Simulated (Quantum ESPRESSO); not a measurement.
# Counting the atoms in a cell of BaBrF

BaBrF in the tetragonal space group P4/nmm, a = 4.411 Å and c = 7.252 Å. This is the relaxed structure, by LDA in Quantum ESPRESSO.

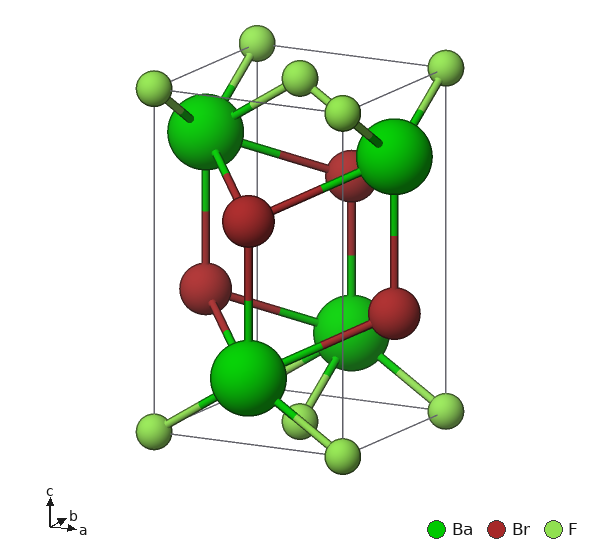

The picture shows more atoms than one cell owns: a corner is shared by eight cells, an edge by four and a face by two. That gives:

```
element        place  drawn  share of each  atoms
     Ba    on a face      4            1/2      2
     Br    on a face      4            1/2      2
      F  at a corner      8            1/8      1
      F    on a face      2            1/2      1
```

So the cell holds 2 Ba, 2 Br and 2 F, which is two formula units of BaBrF.

Its volume is 141.09 Å³ and the atoms in it weigh 472.46 u, so the density is 472.46 × 1.6605 / 141.09 = 5.56 g/cm³.

Cost of the run (Quantum ESPRESSO's pw.x, cell relaxation, LDA, BaBrF, 6 atoms, k-mesh 4×4×4, cutoff 1142.9 eV): 3.4 min of wall time on 4 MPI ranks of AMD EPYC 7R43 (Zen 3), shared host.

[This study's Quantum ESPRESSO runs used version 7.5.]
